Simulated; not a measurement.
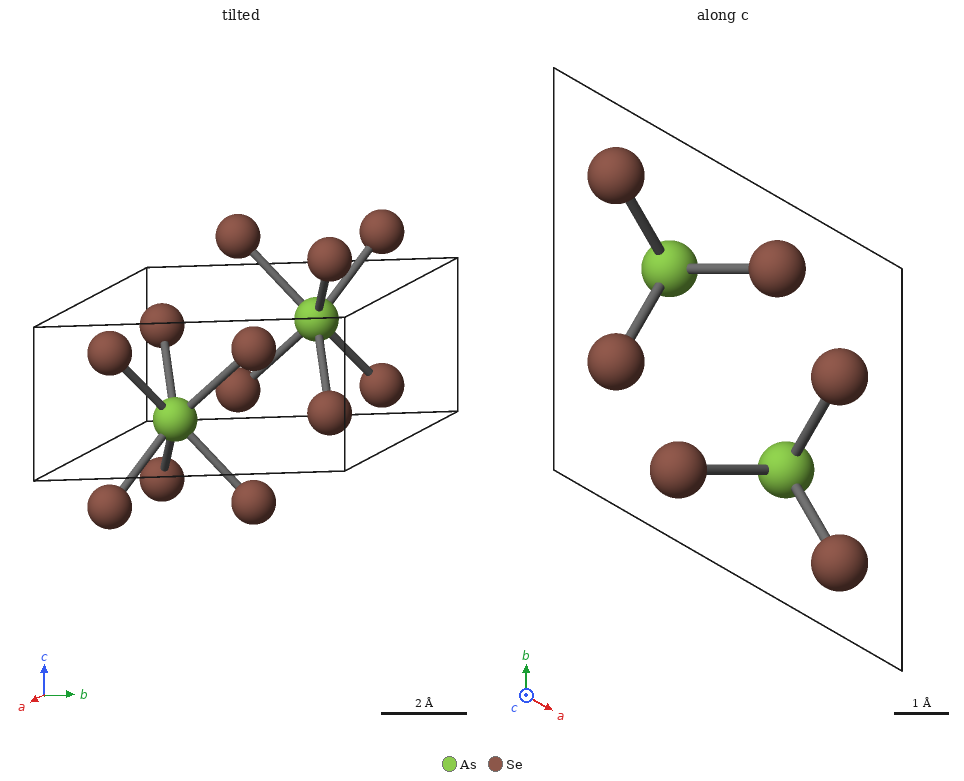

The figure gives a ball-and-stick picture of the atoms, viewed slightly off an axis and along the c axis. The wireframe shows the conventional unit cell. Some neighbours outside the box are added. Cell: a = 7.48 Å, b = 7.48 Å, c = 3.73 Å, α = 90.00°, β = 90.00°, γ = 120.00°.

The initial geometry was a structure type filled with these elements by a generator (whether the compound takes this form wasn't checked). Earlier steps of the study may have refined or changed the cell and positions. An electronic-structure calculation with the program was run on it.

> Describe the arrangement of the atoms.

Formula: AsSe₃. Its lattice is primitive hexagonal, its space group P6_3/mmc (No. 194). It has 8 atoms to the cell (2 As, 6 Se). Counting contacts within bonding distance, the coordination numbers are As 6 and Se 2.

Results below were computed with DFT PBE, scalar-relativistic, plane waves, PAW; the settings were 420 eV cutoff, Brillouin-zone sampling on a 6×6×10 mesh, Gaussian smearing of 0.1 eV, no spin polarisation.

> Is the electronic structure metallic or gapped?

A metal: bands cross the Fermi level.

> What net charge does each kind of atom have (Bader)?

As +0.45 e; Se -0.15 e.

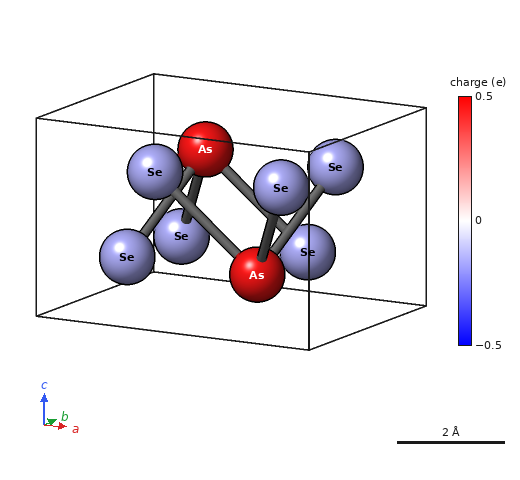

The atoms coloured by those charges. The run's cell of 8 atoms is drawn.

> Does this geometry sit at a stationary point of the energy?

Yes. All forces vanish to within 0.01 eV/Å. The pressure is 0.0 GPa, close to zero.

The PBE single point behind this (8 atoms in its input) took 3 min (wall time) on one thread of Arm Neoverse V2, with a peak memory of 1.2 GiB. The command was `dft run input.yaml --threads 1 --pin off --max-ram 2560MiB --backend cpu --events-out ev --progress --plain --runs-dir out`. The host was shared with other jobs. The program was a development build.
